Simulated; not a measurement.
# Ge: the cost of one run

Program: an electronic-structure code. Level of theory: DFT LDA, scalar-relativistic, plane waves, PAW. These are calculated values, not measurements.

**1. Starting point**

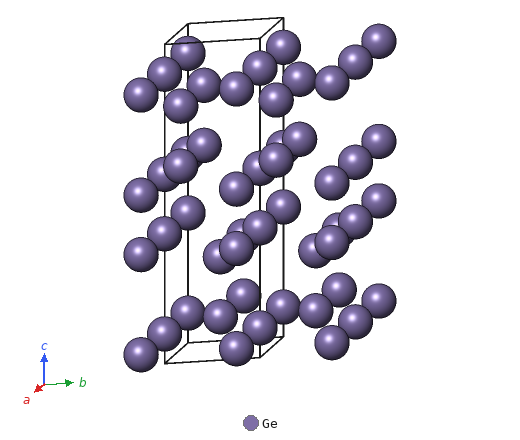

The starting structure, seen slightly off an axis (germanium purple). 2×2×1 cells are drawn. Atoms on the faces are drawn again on the opposite ones.

Structure file:

```xyz
8
Lattice="4.0031 0.0000 0.0000 -2.0016 3.4668 0.0000 0.0000 0.0000 13.1567" Properties=species:S:1:pos:R:3 pbc="T T T"
Ge    0.0000    0.0000    5.3528
Ge    0.0000    0.0000    7.8039
Ge    0.0000    0.0000   11.9312
Ge    0.0000    0.0000    1.2255
Ge    0.0000    2.3112    4.5267
Ge    2.0016    1.1556    8.6300
Ge    2.0016    1.1556   11.1050
Ge    0.0000    2.3112    2.0517
```

The structure comes from the Materials Project (structure only).

(A quick probe on a coarse mesh, which set the mesh and smearing, is not shown.)

**3. Full relaxation**

Contents of input.yaml:

```yaml
crystal:
  lattice:
    - [4.0031158814, 0.0, 0.0]
    - [-2.0015579407, 3.4668000476, 0.0]
    - [0.0, 0.0, 13.15670686]
  atoms:
    - { symbol: Ge, position: [0.0, 0.0, 0.40685116] }
    - { symbol: Ge, position: [0.0, 0.0, 0.59314884] }
    - { symbol: Ge, position: [0.0, 0.0, 0.90685116] }
    - { symbol: Ge, position: [0.0, 0.0, 0.09314884] }
    - { symbol: Ge, position: [0.33333333, 0.66666667, 0.34405843] }
    - { symbol: Ge, position: [0.66666667, 0.33333333, 0.65594157] }
    - { symbol: Ge, position: [0.66666667, 0.33333333, 0.84405843] }
    - { symbol: Ge, position: [0.33333333, 0.66666667, 0.15594157] }
basis:
  ecutwfc: 420
kpoints:
  mp_grid: { grid: [12, 12, 4] }
hamiltonian:
  xc: lda
scf:
  occupations: { method: gaussian, width: 0.01 }
output:
  forces: true
  stress: true
  eigenvalues: true
relax:
  adjacent_minimum: "off"
  f_tol: 0.005
  max_steps: 80
  cell: { stress_tol: 0.05 }
```

Started as:

```console
$ dft run input.yaml --threads 2 --pin off --max-ram 5120MiB --backend cpu --events-out ev --progress --plain --runs-dir out
```

Q: Estimate wall time and peak memory on 2 threads of Intel Xeon at 2.50GHz (Skylake/Cascade Lake), shared host.

About 2.7 min, with a peak of 0.81 GiB.
